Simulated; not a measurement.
## Geometry relaxation, with input and output: CCl2F (charge −1)

CCl2F, charge −1, computed with RKS PBE-D4/def2-SVPD.

Figures and captions count atoms from 1; the log counts them from 0 in places.

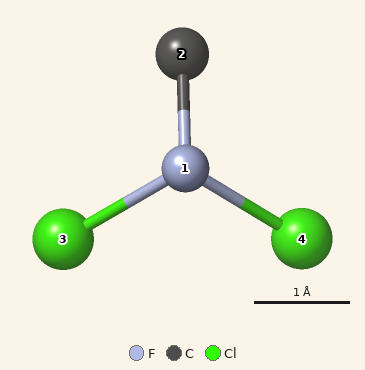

*The input geometry (ball-and-stick view, seen on its broad side; atoms are numbered from 1 in the order of the input).*

Bond lengths as drawn: Cl–F 1.62 Å and C–F 1.37 Å.

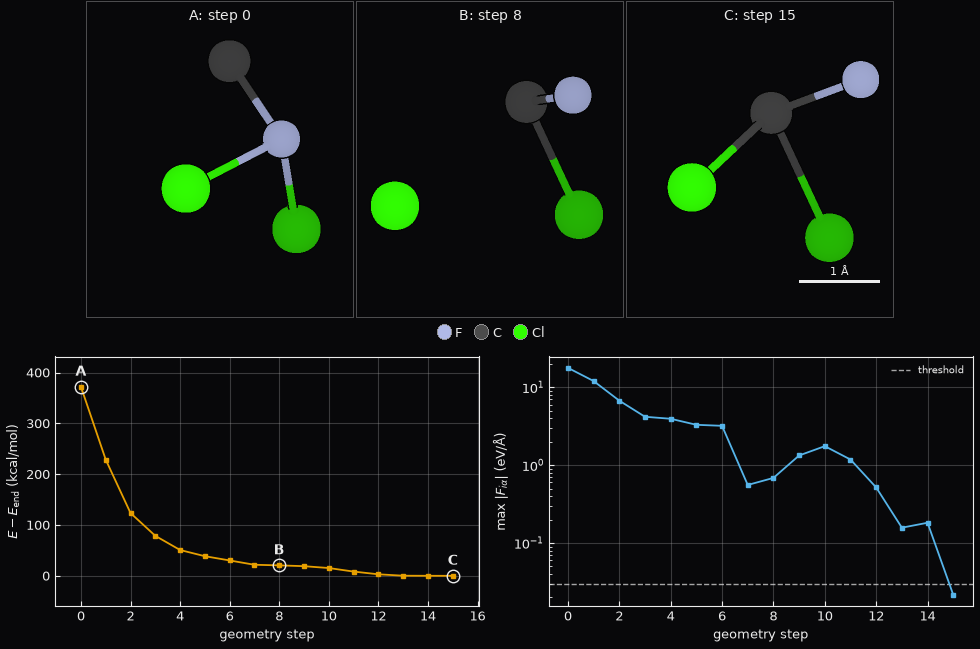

*Frames of the relaxation (ball-and-stick view, seen at a tilt) above the curves, on which the letters mark them (the first geometry is step 0 here and step 1 in the log).*

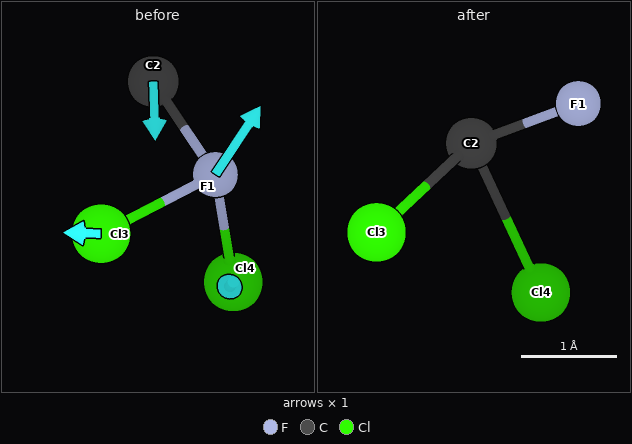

*Before (left) and after (right) the relaxation, at one scale (ball-and-stick view, seen at a tilt). The teal arrows give the displacements, at true length.*

The largest move after the best rigid fit is that of F1, 0.91 Å. Largest moves by element: F 0.91 Å, C 0.67 Å, Cl 0.44 Å. Distances before and after: F1–Cl3 1.620 → 2.650 Å, C2–Cl3 2.317 → 2.021 Å, F1–C2 1.366 → 1.373 Å. Bonds break: F1–Cl3 (1.62 → 2.65 Å), F1–Cl4 (1.62 → 2.65 Å). The energy falls by 372.1 kcal/mol in 15 geometry steps. Largest force component: 18 eV/Å at the start, 0.022 eV/Å at the end. (Atoms are counted from 1 in the order of the input.)

The input and output of the run follow.

Input file
```yaml
crystal:
  periodic: [false, false, false]
  atoms:
    - {symbol: F, position_ang: [0.438250, -0.252146, -0.324559]}
    - {symbol: C, position_ang: [1.044912, 0.099306, 0.847695]}
    - {symbol: Cl, position_ang: [-0.831311, -1.102531, 0.213455]}
    - {symbol: Cl, position_ang: [-0.257115, 1.145454, -0.757667]}
basis:
  gaussian: {orbitals: def2-SVPD}
total_charge: -1
hamiltonian: {xc: pbe, dispersion: d4}
relax: {f_tol: 0.03, max_steps: 250}
```

Run as:
```bash
dft run in.yaml --threads 2 --pin off --events-out ev --progress --plain --max-ram 4352MiB
```

The program's output
```
Functional definition: PBE
  name "PBE"
  cite "Perdew, Burke & Ernzerhof, Phys. Rev. Lett. 77, 3865 (1996) doi:10.1103/PhysRevLett.77.3865"
  parent pbe
  parameter kappa = 0.804
  parameter beta = 0.06672455060314922
  exchange = pbe_x(kappa = kappa, mu = beta*pi^2/3)
  correlation = pbe_c(beta = beta)
906 factors; their error is unknown
mean field evaluation 1: about -28718.5097 eV, gradient 1.3e2 eV
mean field evaluation 2: about -28581.4591 eV, gradient 2.4e2 eV
mean field evaluation 4: about -28756.0262 eV, gradient 3.0e1 eV
mean field evaluation 8: about -28757.8840 eV, gradient 1.6e1 eV
mean field evaluation 16: about -28758.9775 eV, gradient 5.3e0 eV
mean field evaluation 32: about -28758.8630 eV, gradient 2.2e0 eV
mean field evaluation 64: about -28758.9779 eV, gradient 5.5e-6 eV
mean field evaluation 96: about -28758.5081 eV, gradient 4.1e0 eV
mean field evaluation 128: about -28758.9095 eV, gradient 1.7e0 eV
mean field -28759.14123828 eV, -1056.8789468607 hartree, gradient 1.9e-5 eV, S^2 0.000000; 12 other end points of the search recorded, 0 dependent functions left out
the calculation of the forces begins
reference -28759.14126944 eV, -1056.8789480059 hartree; 25, 25 occupied and 72, 72 virtual orbitals, 906 factors
WARN: the results are in doubt because the forces break the atoms' symmetry
relax step   1: F+E_penalty+E_count = -28759.25711365 eV  Δ(F+E_penalty+E_count) = +0.000e0 eV  max|allowed force component| = 1.783e1 eV/Å  Δτ_max = 0.0000 Å  (537 SCF iters, accepted)
these checks for a lower state are left out or cut short: starts, cluster_reference, orbital_swaps, neighbouring_geometries, increment
906 factors; their error is unknown
mean field -28765.36304505 eV, -1057.1075940423 hartree, gradient 1.8e-5 eV, S^2 0.000000; 0 other end points of the search recorded, 0 dependent functions left out
[... from here on the field's lines of each further geometry are left out, up to the last ...]
relax step   2: F+E_penalty+E_count = -28765.47981216 eV  Δ(F+E_penalty+E_count) = -6.223e0 eV  max|allowed force component| = 1.207e1 eV/Å  Δτ_max = 0.1960 Å  (50 SCF iters, accepted)
relax step   3: F+E_penalty+E_count = -28770.03319852 eV  Δ(F+E_penalty+E_count) = -4.553e0 eV  max|allowed force component| = 6.753e0 eV/Å  Δτ_max = 0.1933 Å  (47 SCF iters, accepted)
relax step   4: F+E_penalty+E_count = -28771.97932163 eV  Δ(F+E_penalty+E_count) = -1.946e0 eV  max|allowed force component| = 4.194e0 eV/Å  Δτ_max = 0.1948 Å  (46 SCF iters, accepted)
relax step   5: F+E_penalty+E_count = -28773.19019041 eV  Δ(F+E_penalty+E_count) = -1.211e0 eV  max|allowed force component| = 3.953e0 eV/Å  Δτ_max = 0.1928 Å  (50 SCF iters, accepted)
relax step   6: F+E_penalty+E_count = -28773.71867152 eV  Δ(F+E_penalty+E_count) = -5.285e-1 eV  max|allowed force component| = 3.306e0 eV/Å  Δτ_max = 0.1989 Å  (49 SCF iters, accepted)
relax step   7: F+E_penalty+E_count = -28774.08182335 eV  Δ(F+E_penalty+E_count) = -3.632e-1 eV  max|allowed force component| = 3.209e0 eV/Å  Δτ_max = 0.1959 Å  (44 SCF iters, accepted)
relax step   8: F+E_penalty+E_count = -28774.44984804 eV  Δ(F+E_penalty+E_count) = -3.680e-1 eV  max|allowed force component| = 5.576e-1 eV/Å  Δτ_max = 0.1693 Å  (45 SCF iters, accepted)
relax step   9: F+E_penalty+E_count = -28774.50166407 eV  Δ(F+E_penalty+E_count) = -5.182e-2 eV  max|allowed force component| = 6.869e-1 eV/Å  Δτ_max = 0.1765 Å  (47 SCF iters, accepted)
relax step  10: F+E_penalty+E_count = -28774.57031144 eV  Δ(F+E_penalty+E_count) = -6.865e-2 eV  max|allowed force component| = 1.334e0 eV/Å  Δτ_max = 0.1423 Å  (38 SCF iters, accepted)
relax step  11: F+E_penalty+E_count = -28774.72876620 eV  Δ(F+E_penalty+E_count) = -1.585e-1 eV  max|allowed force component| = 1.757e0 eV/Å  Δτ_max = 0.1995 Å  (38 SCF iters, accepted)
relax step  12: F+E_penalty+E_count = -28775.03060766 eV  Δ(F+E_penalty+E_count) = -3.018e-1 eV  max|allowed force component| = 1.183e0 eV/Å  Δτ_max = 0.1951 Å  (36 SCF iters, accepted)
relax step  13: F+E_penalty+E_count = -28775.26291608 eV  Δ(F+E_penalty+E_count) = -2.323e-1 eV  max|allowed force component| = 5.182e-1 eV/Å  Δτ_max = 0.1963 Å  (35 SCF iters, accepted)
relax step  14: F+E_penalty+E_count = -28775.38389602 eV  Δ(F+E_penalty+E_count) = -1.210e-1 eV  max|allowed force component| = 1.575e-1 eV/Å  Δτ_max = 0.1971 Å  (36 SCF iters, accepted)
relax step  15: F+E_penalty+E_count = -28775.39061696 eV  Δ(F+E_penalty+E_count) = -6.721e-3 eV  max|allowed force component| = 1.822e-1 eV/Å  Δτ_max = 0.0535 Å  (29 SCF iters, accepted)
the calculation of the forces begins
reference -28775.28957907 eV, -1057.4723874391 hartree; 25, 25 occupied and 72, 72 virtual orbitals, 906 factors
relax step  16: F+E_penalty+E_count = -28775.39390997 eV  Δ(F+E_penalty+E_count) = -3.293e-3 eV  max|allowed force component| = 2.167e-2 eV/Å  Δτ_max = 0.0198 Å  (29 SCF iters, accepted)
906 factors; their error is unknown
mean field -28775.28954230 eV, -1057.4723860878 hartree, gradient 1.6e-5 eV, S^2 0.000000; 1 other end points of the search recorded, 0 dependent functions left out
the calculation of the forces begins
reference -28775.28957907 eV, -1057.4723874391 hartree; 25, 25 occupied and 72, 72 virtual orbitals, 906 factors
Total energy: -28775.39394675 eV, -1057.4762228803 hartree
Atom 0 at     1.328449    -0.543630    -0.301011 Å, force    -0.004138     0.005918     0.011380 eV/Å
Atom 1 at     0.415823     0.056089     0.531541 Å, force    -0.000720    -0.005747    -0.021668 eV/Å
Atom 2 at    -1.144921    -1.217399     0.371695 Å, force     0.001393    -0.000568     0.005085 eV/Å
Atom 3 at    -0.204615     1.595023    -0.623302 Å, force     0.003465     0.000396     0.005202 eV/Å
Dipole moment:     0.137715    -0.092713    -0.128816 e Å
```

Trajectory as extended XYZ (Å, eV, eV/Å), 16 frames, from step=1 to step=16
```
4
Properties=species:S:1:pos:R:3:forces:R:3 step=1 energy=-28759.25711
F     0.4382   -0.2521   -0.3246   17.0243  -9.2943  -1.0648
C     1.0449    0.0993    0.8477    4.1123   2.6945   2.6498
Cl   -0.8313   -1.1025    0.2135  -14.0528 -11.2326   4.1477
Cl   -0.2571    1.1455   -0.7577   -7.0838  17.8324  -5.7328
4
Properties=species:S:1:pos:R:3:forces:R:3 step=2 energy=-28765.47981
F     0.4818   -0.3032   -0.2940   12.0688  -4.8681   3.7426
C     1.1358    0.1595    0.8658    0.1952   0.3560  -2.2964
Cl   -0.9580   -1.2520    0.2178   -8.0075  -5.8598   1.8063
Cl   -0.2649    1.2858   -0.8106   -4.2565  10.3719  -3.2525
4
Properties=species:S:1:pos:R:3:forces:R:3 step=3 energy=-28770.03320
F     0.6277   -0.4082   -0.2320    6.7533  -0.8652   4.0007
C     1.1935    0.2141    0.8529   -2.0148  -0.4474  -4.2987
Cl   -1.1095   -1.3720    0.2184   -3.7256  -2.4499   0.6484
Cl   -0.3170    1.4563   -0.8604   -1.0129   3.7625  -0.3503
4
Properties=species:S:1:pos:R:3:forces:R:3 step=4 energy=-28771.97932
F     0.7817   -0.5221   -0.1965    3.5477   0.6899   3.0823
C     1.1665    0.2943    0.7897   -2.1443  -0.7447  -4.1941
Cl   -1.2280   -1.4538    0.2297   -1.8026  -1.2320   0.3293
Cl   -0.3255    1.5717   -0.8440    0.3993   1.2868   0.7825
4
Properties=species:S:1:pos:R:3:forces:R:3 step=5 energy=-28773.19019
F     0.9219   -0.6445   -0.1659    1.5749   2.4872   2.4506
C     1.0864    0.4210    0.6684   -1.9824  -1.6691  -3.9530
Cl   -1.3499   -1.5822    0.2593   -0.7513  -0.5604   0.2367
Cl   -0.2637    1.6958   -0.7830    1.1588  -0.2577   1.2657
4
Properties=species:S:1:pos:R:3:forces:R:3 step=6 energy=-28773.71867
F     0.9514   -0.6721   -0.1665    0.6865   3.3045   1.9634
C     1.0162    0.5177    0.5684   -1.4537  -2.1384  -3.3056
Cl   -1.4321   -1.7558    0.3107   -0.3688  -0.2663   0.1613
Cl   -0.1408    1.8003   -0.7337    1.1360  -0.8998   1.1810
4
Properties=species:S:1:pos:R:3:forces:R:3 step=7 energy=-28774.08182
F     0.9329   -0.6347   -0.1846    0.2176   3.2092   1.4560
C     0.9726    0.5960    0.4926   -0.8263  -2.0755  -2.3505
Cl   -1.5033   -1.9310    0.3619   -0.1767  -0.1255   0.0797
Cl   -0.0075    1.8598   -0.6910    0.7854  -1.0082   0.8149
4
Properties=species:S:1:pos:R:3:forces:R:3 step=8 energy=-28774.44985
F     0.8722   -0.4790   -0.2117    0.2388  -0.5576   0.0895
C     0.9576    0.6118    0.4532   -0.3032   0.3940  -0.3621
Cl   -1.5577   -2.0816    0.4076   -0.0350  -0.0266   0.0200
Cl    0.1226    1.8389   -0.6701    0.0994   0.1903   0.2525
4
Properties=species:S:1:pos:R:3:forces:R:3 step=9 energy=-28774.50166
F     1.0381   -0.4940   -0.2701    0.0426   0.5004  -0.3255
C     0.8056    0.5774    0.4348    0.0643  -0.5918   0.6869
Cl   -1.5895   -2.0630    0.4527   -0.0107   0.1140   0.0529
Cl    0.1405    1.8697   -0.6385   -0.0962  -0.0226  -0.4143
4
Properties=species:S:1:pos:R:3:forces:R:3 step=10 energy=-28774.57031
F     1.1477   -0.5166   -0.2949   -0.1785   1.2767   0.0822
C     0.7299    0.5132    0.4519    0.1182  -1.3339   0.2207
Cl   -1.5536   -1.9255    0.4454    0.0380   0.2310   0.0769
Cl    0.0707    1.8190   -0.6234    0.0224  -0.1738  -0.3797
4
Properties=species:S:1:pos:R:3:forces:R:3 step=11 energy=-28774.72877
F     1.2723   -0.5230   -0.3222   -0.6046   1.5891   0.5316
C     0.6301    0.4064    0.4733    0.2787  -1.7571  -0.3527
Cl   -1.4919   -1.7361    0.4344    0.2043   0.4237   0.0780
Cl   -0.0158    1.7428   -0.6064    0.1216  -0.2557  -0.2569
4
Properties=species:S:1:pos:R:3:forces:R:3 step=12 energy=-28775.03061
F     1.3228   -0.4883   -0.3317   -0.4182   0.7273   0.4269
C     0.5337    0.2737    0.4867    0.0952  -1.1832  -0.3256
Cl   -1.3985   -1.5649    0.4275    0.3610   0.5242   0.0263
Cl   -0.0633    1.6697   -0.6036   -0.0380  -0.0684  -0.1276
4
Properties=species:S:1:pos:R:3:forces:R:3 step=13 energy=-28775.26292
F     1.3306   -0.4794   -0.3239   -0.0939  -0.0064   0.1294
C     0.4524    0.1558    0.4949   -0.0282  -0.5182   0.0483
Cl   -1.2825   -1.4070    0.4145    0.3508   0.4463  -0.0745
Cl   -0.1058    1.6207   -0.6065   -0.2287   0.0783  -0.1032
4
Properties=species:S:1:pos:R:3:forces:R:3 step=14 energy=-28775.38390
F     1.3153   -0.5222   -0.3101    0.1279  -0.1034   0.0197
C     0.4128    0.0813    0.5246   -0.0090  -0.1467   0.0437
Cl   -1.1624   -1.2546    0.3802    0.0386   0.1276  -0.0125
Cl   -0.1709    1.5856   -0.6158   -0.1575   0.1225  -0.0510
4
Properties=species:S:1:pos:R:3:forces:R:3 step=15 energy=-28775.39062
F     1.3391   -0.5538   -0.2968   -0.1822   0.0818   0.0485
C     0.4115    0.0427    0.5312    0.1190   0.0560  -0.0405
Cl   -1.1388   -1.2083    0.3730    0.0024  -0.0416  -0.0326
Cl   -0.2171    1.6095   -0.6285    0.0608  -0.0963   0.0246
4
Properties=species:S:1:pos:R:3:forces:R:3 step=16 energy=-28775.39391
F     1.3284   -0.5436   -0.3010   -0.0041   0.0059   0.0114
C     0.4158    0.0561    0.5315   -0.0007  -0.0057  -0.0217
Cl   -1.1449   -1.2174    0.3717    0.0014  -0.0006   0.0051
Cl   -0.2046    1.5950   -0.6233    0.0035   0.0004   0.0052
```

Summary

```tsv
quantity	value
outcome	converged
total energy	−28775.3939 eV
mean-field energy	−28775.2896 eV
dispersion energy	−0.1044 eV
SCF solution under orbital rotations	stable
largest force (length of the vector) at the end	0.022 eV/Å
hardware	2 threads of AMD EPYC, 23 GiB of memory available, shared host
wall time	24 s (CPU time 45 s)
peak memory	0.2 GiB
```
